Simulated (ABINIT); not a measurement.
# Quasiparticle gap of AlP (F-43m) in ABINIT, part 2 of 2

How does a plane-wave GW calculation on AlP (F-43m) run from the first input to the gap?

ABINIT 10.8.3; PBE and many-body steps on it, plane waves. Known limits of the many-body steps: not at the basis limit; coarse k mesh.

So far. Step 2 (Ground state): The gap is indirect, with the least direct gap 1.76 eV higher. Step 3 (Bands along the symmetry lines): The gap is 1.564 eV, as in the run before at this level.

The database entry behind the starting cell differs from later determinations by our own check (0.1 to 0.3 % short, probably kX units), so it need not match the best structure at ambient conditions.

## Step 4: Empty states on the mesh, 4×4×4 mesh, 77 bands

Level of this step: DFT, PBE, plane waves, norm-conserving pseudopotentials (ABINIT).

The sums over transitions need many empty states on a uniform mesh; this step solves for them.

Contents of run.abi:

```
acell 3*1.0 Angstrom
rprim 
  -0.000000000000 2.725500000000 2.725500000000
  2.725500000000 -0.000000000000 2.725500000000
  2.725500000000 2.725500000000 -0.000000000000
ntypat 2
znucl 13 15
natom 2
typat 1 2
xred 
  0.000000000000 0.000000000000 0.000000000000
  0.250000000000 0.250000000000 0.250000000000
pp_dirpath "pseudos"
pseudos "Al.upf, P.upf"
ecut 18
ngkpt 4 4 4
nshiftk 1
shiftk 0 0 0
kptopt 1
chksymbreak 0
irdden 1
istwfk *1
nband 77
prtvol 0
optdriver 6
gwr_task "HDIAGO"
paral_kgb 0
occopt 1
indata_prefix "in"
outdata_prefix "out"
tmpdata_prefix "tmp"
```

On the command line:

```console
$ OMP_NUM_THREADS=1 mpirun -n 4 abinit run.abi > log
```

Numbers of over 12 decimals in the logs are rounded to 6 here.

The program printed:

```text
[banner, memory and clock lines left out]
.Version 10.8.3 of ABINIT. v10.8.2 released Aug 2026.

 Symmetries : space group F-4 3 m (#216); Bravais cF (face-center cubic)
[... echo of the input left out ...]
== DATASET  1 ==================================================================
-   mpi_nproc: 4, omp_nthreads: 1 (-1 if OMP is not activated)

--- !DatasetInfo
iteration_state: {dtset: 1, }
dimensions: {natom: 2, nkpt: 8, mband: 77, nsppol: 1, nspinor: 1, nspden: 1, mpw: 1008, }
cutoff_energies: {ecut:  18.0, pawecutdg:  -1.0, }
electrons: {nelect:   8.00000000E+00, charge:   0.00000000E+00, occopt:   1.00000000E+00, tsmear:   1.00000000E-02, }

.Using double precision arithmetic; gwpc =  8

- Reading GS density from: in_DEN

--- Pseudopotential description ------------------------------------------------
- Al Generated using ONCVPSP code by D. R. Hamann
- 13.00000   3.00000  171031                  znucl, zion, pspdat
12 -101130 2 -1 1876                          pspcod,pspxc,lmax,lloc,mmax
     nproj     2     2     2
  pspatm : epsatm=    4.08140545
         --- l  ekb(1:nproj) -->
             0    5.126667    0.728291
             1    7.287548    0.832437
             2   -2.770497   -0.637722
 pspatm: atomic psp has been read  and splines computed

- P Generated using ONCVPSP code by D. R. Hamann
- 15.00000   5.00000  171031                  znucl, zion, pspdat
12 -101130 2 -1 1298                          pspcod,pspxc,lmax,lloc,mmax
     nproj     2     2     2
  pspatm : epsatm=    8.05910421
         --- l  ekb(1:nproj) -->
             0    6.598722    1.052341
             1    3.369366    0.884600
             2   -3.154982   -0.827415
 pspatm: atomic psp has been read  and splines computed

   9.71240773E+01                                ecore*ucvol(ha*bohr**3)

 Total charge density [el/Bohr^3]
)     Maximum=    1.2349E-01  at reduced coord.    0.1667    0.2000    0.4667
)     Minimum=    1.5260E-03  at reduced coord.    0.0000    0.0000    0.0000
   Integrated=    8.0000E+00

 === KS gaps after direct diagonalization ===
 Indirect band gap semiconductor
 Fundamental gap:     1.564 (eV)
   VBM:     3.875 (eV) at k: [ 0.0000E+00,  0.0000E+00,  0.0000E+00]
   CBM:     5.439 (eV) at k: [ 5.0000E-01,  5.0000E-01,  0.0000E+00]
 Direct gap:         3.325 (eV) at k: [ 0.0000E+00,  0.0000E+00,  0.0000E+00]

== END DATASET(S) ==============================================================

 -outvars: echo values of variables after computation  --------
           etotal      0.0000000000E+00
            nband          77
             nkpt           8
          spgroup         216
 [... the other variables as echoed above ...]

 Calculation completed.
```

Elapsed: 3.7 s, on 4 MPI ranks of Arm Neoverse V2, shared host; peak memory 0.39 GiB.

Numbers from this step:

* gap: 1.564 eV
* k of the valence top: 0, 0, 0
* k of the conduction bottom: 0.5, 0.5, 0
* least direct gap: 3.325 eV
* k points computed: 8
* lowest point of the top converged band, above the valence top: 68.4039 eV

On this mesh the gap is 1.564 eV.

## Step 5: Screening, 4×4×4 mesh, 69 bands, screening to 108.8 eV

The RPA dielectric matrix is built and inverted for each q.

This step: RPA screening on PBE, plane waves, norm-conserving pseudopotentials.

run.abi, as its differences from that of step 4:

```diff
@@ -20,10 +20,11 @@
 chksymbreak 0
-irdden 1
 istwfk *1
-nband 77
-prtvol 0
-optdriver 6
-gwr_task "HDIAGO"
-paral_kgb 0
 occopt 1
+irdwfk 1
+optdriver 3
+nband 69
+ecuteps 4
+inclvkb 2
+awtr 1
+symchi 1
 indata_prefix "in"
```

The program printed:

```text
.Version 10.8.3 of ABINIT. v10.8.2 released Aug 2026.

 Symmetries : space group F-4 3 m (#216); Bravais cF (face-center cubic)
[... echo of the input left out ...]
== DATASET  1 ==================================================================
-   mpi_nproc: 4, omp_nthreads: 1 (-1 if OMP is not activated)

--- !DatasetInfo
iteration_state: {dtset: 1, }
dimensions: {natom: 2, nkpt: 8, mband: 69, nsppol: 1, nspinor: 1, nspden: 1, mpw: 1008, }
cutoff_energies: {ecut:  18.0, pawecutdg:  -1.0, }
electrons: {nelect:   8.00000000E+00, charge:   0.00000000E+00, occopt:   1.00000000E+00, tsmear:   1.00000000E-02, }

 SCREENING: Calculation of the susceptibility and dielectric matrices

 Based on a program developped by R.W. Godby, V. Olevano, G. Onida, and L. Reining.
 Incorporated in ABINIT by V. Olevano, G.-M. Rignanese, and M. Torrent.
.Using double precision arithmetic ; gwpc =  8

[... cell and pseudopotentials left out ...]
--------------------------------------------------------------------------------

 ==== K-mesh for the wavefunctions ====
 Number of points in the irreducible wedge :     8
[... list of points left out ...]
 Together with 24 symmetry operations and time-reversal symmetry
 yields    64 points in the full Brillouin Zone.

 ==== Q-mesh for the screening function ====
 Number of points in the irreducible wedge :     8
[... list of points left out ...]
 Together with 24 symmetry operations and time-reversal symmetry
 yields    64 points in the full Brillouin Zone.

 setmesh: FFT mesh size selected  =    24x   24x   24
          total number of points  =        13824

 vcoul_init : cutoff-mode = AUXILIARY_FUNCTION
 q-points for optical limit:   1
     1)      0.000010    0.000020    0.000030

- screening: taking advantage of time-reversal symmetry
- Maximum band index for partially occupied states nbvw = 4
- Remaining bands to be divided among processors   nbcw = 65
- Number of bands treated by each node ~16

 Number of electrons calculated from density =    8.0000; Expected =    8.0000
 average of density, n =  0.029277
 r_s =    2.0128
 omega_plasma =   16.5051 [eV]

 calculating chi0 at frequencies [eV] :
  1    0.000000E+00    0.000000E+00
  2    0.000000E+00    1.650509E+01

--------------------------------------------------------------------------------
  q-point number  1        q = ( 0.000000, 0.000000, 0.000000) [r.l.u.]
--------------------------------------------------------------------------------
[... chi0 elements left out ...]
 For q-point:  0.000010 0.000020 0.000030
  dielectric constant =  10.6986
  dielectric constant without local fields =  12.1864

  Average fulfillment of the sum rule on Im[epsilon] for q-point    1 :     82.81  [%]
[... wings left out ...]
  q-point number  2        q = ( 0.250000, 0.000000, 0.000000) [r.l.u.]
--------------------------------------------------------------------------------
[... chi0 elements left out ...]
  Average fulfillment of the sum rule on Im[epsilon] for q-point    2 :     88.98  [%]

 [... 6 further q-points ...]
```

The job ended after 4.2 s (4 MPI ranks; peak memory 0.4 GiB; 17 s of CPU time).

This step gave:

```yaml
eps_infinity_with_local_fields_on_this_mesh_along_the_program_s_q_direction: 10.70
the_same_without_local_fields: 12.19
plasma_frequency: 16.51 eV
plane_waves_in_the_screening_matrix: 113
```

Local fields lower ε∞ by 12 %. On a Γ-centred mesh this coarse the value itself is usually too large, while a short band sum pulls it down.

## Step 6: Self-energy, 4×4×4 mesh, 69 bands, screening to 108.8 eV

The self-energy is evaluated for the states that the input lists, and the levels follow from it, in one-shot runs by the linearised quasiparticle equation.

This step: G0W0 on PBE, plane waves, norm-conserving pseudopotentials.

run.abi, as its differences from that of step 5:

```diff
@@ -23,8 +23,17 @@
 irdwfk 1
-optdriver 3
+optdriver 4
 nband 69
+gwcalctyp 0
+ecutsigx 18
+symsigma 1
+nkptgw 2
+kptgw 
+  0.0000000000 0.0000000000 0.0000000000
+  0.5000000000 0.5000000000 0.0000000000
+bdgw 
+  2 8
+  3 6
 ecuteps 4
-inclvkb 2
-awtr 1
-symchi 1
+irdscr 1
+ppmodel 1
 indata_prefix "in"
```

The program printed:

```text
.Version 10.8.3 of ABINIT. v10.8.2 released Aug 2026.

 Symmetries : space group F-4 3 m (#216); Bravais cF (face-center cubic)
[... echo of the input left out ...]
== DATASET  1 ==================================================================
-   mpi_nproc: 4, omp_nthreads: 1 (-1 if OMP is not activated)

--- !DatasetInfo
iteration_state: {dtset: 1, }
dimensions: {natom: 2, nkpt: 8, mband: 69, nsppol: 1, nspinor: 1, nspden: 1, mpw: 1008, }
cutoff_energies: {ecut:  18.0, pawecutdg:  -1.0, }
electrons: {nelect:   8.00000000E+00, charge:   0.00000000E+00, occopt:   1.00000000E+00, tsmear:   1.00000000E-02, }

 SIGMA: Calculation of the GW corrections

 Based on a program developped by R.W. Godby, V. Olevano, G. Onida, and L. Reining.
 Incorporated in ABINIT by V. Olevano, G.-M. Rignanese, and M. Torrent.
.Using double precision arithmetic ; gwpc =  8

[... cell and pseudopotentials left out ...]
--------------------------------------------------------------------------------

 ==== K-mesh for the wavefunctions ====
 Number of points in the irreducible wedge :     8
[... list of points left out ...]
 Together with 24 symmetry operations and time-reversal symmetry
 yields    64 points in the full Brillouin Zone.

 ==== Q-mesh for screening function ====
 Number of points in the irreducible wedge :     8
[... list of points left out ...]
 Together with 24 symmetry operations and time-reversal symmetry
 yields    64 points in the full Brillouin Zone.

 vcoul_init : cutoff-mode = AUXILIARY_FUNCTION
 q-points for optical limit:   1
     1)      0.000010    0.000020    0.000030
 setmesh: FFT mesh size selected  =    27x   27x   27
          total number of points  =        19683

 Number of electrons calculated from density =    8.0000; Expected =    8.0000
 average of density, n =  0.029277
 r_s =    2.0128
 omega_plasma =   16.5051 [eV]

 === KS Band Gaps ===
  >>>> For spin  1
   Minimum direct gap =   3.3252 [eV], located at k-point      :   0.0000  0.0000  0.0000
   Fundamental gap    =   1.5639 [eV], Top of valence bands at :   0.0000  0.0000  0.0000
                                       Bottom of conduction at :   0.5000  0.5000  0.0000
 SIGMA fundamental parameters:
 PLASMON POLE MODEL  1
 number of plane-waves for SigmaX                  965
 number of plane-waves for SigmaC and W            113
 number of plane-waves for wavefunctions           965
 number of bands                                    69
 number of independent spin polarizations            1
 number of spinorial components                      1
 number of k-points in IBZ                           8
 number of q-points in IBZ                           8
 number of symmetry operations                      24
 number of k-points in BZ                           64
 number of q-points in BZ                           64
 number of frequencies for dSigma/dE                 9
 frequency step for dSigma/dE [eV]                0.25
 number of omega for Sigma on real axis              0
 max omega for Sigma on real axis  [eV]           0.00
 zcut for avoiding poles [eV]                     0.10

 EPSILON^-1 parameters (SCR file):
 dimension of the eps^-1 matrix on file            113
 dimension of the eps^-1 matrix used               113
 number of plane-waves for wavefunctions           965
 number of bands                                    69
 number of q-points in IBZ                           8
 number of frequencies                               2
 number of real frequencies                          1
 number of imag frequencies                          1

 matrix elements of self-energy operator (all in [eV])

 Perturbative Calculation

--- !SelfEnergy_ee
iteration_state: {dtset: 1, }
kpoint     : [   0.000,    0.000,    0.000, ]
spin       : 1
KS_gap     :    3.325
QP_gap     :    4.203
Delta_QP_KS:    0.877
data: !SigmaeeData |
     Band     E0 <VxcDFT>   SigX SigC(E0)      Z dSigC/dE  Sig(E)    E-E0       E
        2   3.875 -11.917 -14.194   1.535   0.767  -0.303 -12.486  -0.569   3.306
        3   3.875 -11.917 -14.194   1.535   0.767  -0.303 -12.486  -0.569   3.306
        4   3.875 -11.917 -14.194   1.535   0.767  -0.303 -12.486  -0.569   3.306
        5   7.200 -10.063  -5.461  -4.207   0.781  -0.281  -9.755   0.308   7.508
        6   8.440  -9.549  -4.917  -4.204   0.778  -0.285  -9.215   0.333   8.773
        7   8.440  -9.549  -4.917  -4.204   0.778  -0.285  -9.215   0.333   8.773
        8   8.440  -9.549  -4.917  -4.204   0.778  -0.285  -9.215   0.333   8.773

--- !SelfEnergy_ee
iteration_state: {dtset: 1, }
kpoint     : [   0.500,    0.500,    0.000, ]
spin       : 1
KS_gap     :    3.679
QP_gap     :    4.515
Delta_QP_KS:    0.836
data: !SigmaeeData |
     Band     E0 <VxcDFT>   SigX SigC(E0)      Z dSigC/dE  Sig(E)    E-E0       E
        3   1.760 -10.976 -14.079   2.168   0.757  -0.321 -11.684  -0.709   1.051
        4   1.760 -10.976 -14.079   2.168   0.757  -0.321 -11.684  -0.709   1.051
        5   5.439  -8.285  -4.492  -3.634   0.796  -0.257  -8.158   0.127   5.566
        6   6.343  -9.002  -4.950  -3.709   0.791  -0.264  -8.730   0.272   6.615

== END DATASET(S) ==============================================================
================================================================================

 -outvars: echo values of variables after computation  --------
           etotal      0.0000000000E+00
            nband          69
             nkpt           8
          spgroup         216
 [... the other variables as echoed above ...]

 Calculation completed.
```

The job ended after 3 s (4 MPI ranks; peak memory 0.11 GiB).

Numbers from this step:

| Quantity | Value |
| --- | --- |
| G0W0 gap on the points computed | 2.26 eV |
| starting gap on the mesh | 1.564 eV |
| k of the valence top | 0, 0, 0 |
| k of the conduction bottom | 0.5, 0.5, 0 |
| Z at the valence top | 0.767 |
| Z at the conduction bottom | 0.796 |
| least direct G0W0 gap on the computed points | 4.202 eV |

The gap on the mesh goes from 1.56 eV to 2.26 eV, a correction of +0.70 eV.

Limits: finite bands, cutoff and mesh; coarse k mesh. v1 is the top filled band, c1 the lowest empty one. Levels before and after the correction, in eV, zero at the valence-band top of each column:

```
           conduction bottom  valence top
Kohn-Sham               1.56         0.00
     G0W0               2.26         0.00
```

```
                       level  energy (eV)
Kohn-Sham            Γ v3-v1        0.000
Kohn-Sham               Γ c1        3.325
Kohn-Sham            Γ c2-c4        4.565
Kohn-Sham  (0.5 0.5 0) v2-v1       -2.116
Kohn-Sham     (0.5 0.5 0) c1        1.564
Kohn-Sham     (0.5 0.5 0) c2        2.468
     G0W0            Γ v3-v1        0.000
     G0W0               Γ c1        4.202
     G0W0            Γ c2-c4        5.467
     G0W0  (0.5 0.5 0) v2-v1       -2.255
     G0W0     (0.5 0.5 0) c1        2.260
     G0W0     (0.5 0.5 0) c2        3.309
```

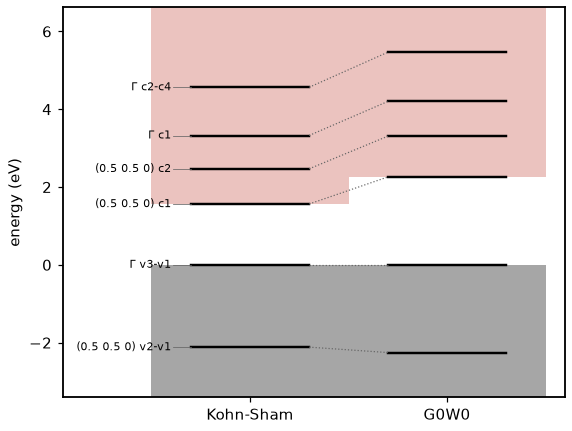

Levels before and after the correction. Shaded: valence and conduction bands.

## Step 7: Where the time went

Times are wall times on 4 MPI ranks of Arm Neoverse V2, shared host, good to a factor of about two.

```
                          step   time  share  memory (GiB)
                  ground state  2.7 s   16 %          0.07
bands along the symmetry lines  3.7 s   21 %          0.23
      empty states on the mesh  3.7 s   21 %          0.39
                     screening  4.2 s   25 %           0.4
                   self-energy    3 s   17 %          0.11
```

## Step 8: Outcome

```
PBE gap              : 1.56 eV, indirect
G0W0 gap on the mesh : 2.26 eV
GW settings          : 4×4×4 mesh, 69 bands, screening to 108.8 eV, Godby-Needs plasmon pole
known limits         : not at the basis limit; coarse k mesh
```

In words: G0W0 moves the gap on the mesh from 1.56 eV to 2.26 eV (+0.70 eV), with Z of 0.77 and 0.80 at the edges. Local fields lower the RPA ε∞ on this mesh from 12.19 to 10.70; a Γ-centred mesh this coarse tends to raise both, most where the direct gap is narrow, while a short band sum lowers them. Only 2 of the mesh's irreducible points were corrected, so a valley elsewhere could overtake. Bands and cutoff are finite, so the gap is not at the basis limit. The miss can reach some tenths of an eV and take either sign; the mesh is an error of its own. In the G0W0 run levels were corrected at 2 k points alone, so a gap called «on the mesh» is the least over those, and an edge elsewhere would be missed. The 4×4×4 mesh is coarse for this cell, which bears on the long-range parts of exchange and screening.

[Paths, hosts, dates, memory and timing lines, banners, echoed tables and standing remarks are left out of the program output.]

[Logs are printed without paths, hosts, clocks, repeated set-up lines and the standing remarks that a program may print on its own settings, such as how far it seeks lower states.]

[Runs of the session that timed out or met a known fault of the program may be left out.]

[Hosts, paths, dates, database ids (printed as entryN), source tags and the programs' standing remarks are cut or masked in the printed files.]

[G0W0 gaps are taken among the corrected bands and points alone; a level outside them can change the order at an edge.]

[Where the unnamed code stands beside ABINIT at settings called matched, ABINIT's density can come from a denser mesh and the files from another edition; pairs whose starting gaps differed by over 0.03 eV were left out, so agreement reads better than it is.]
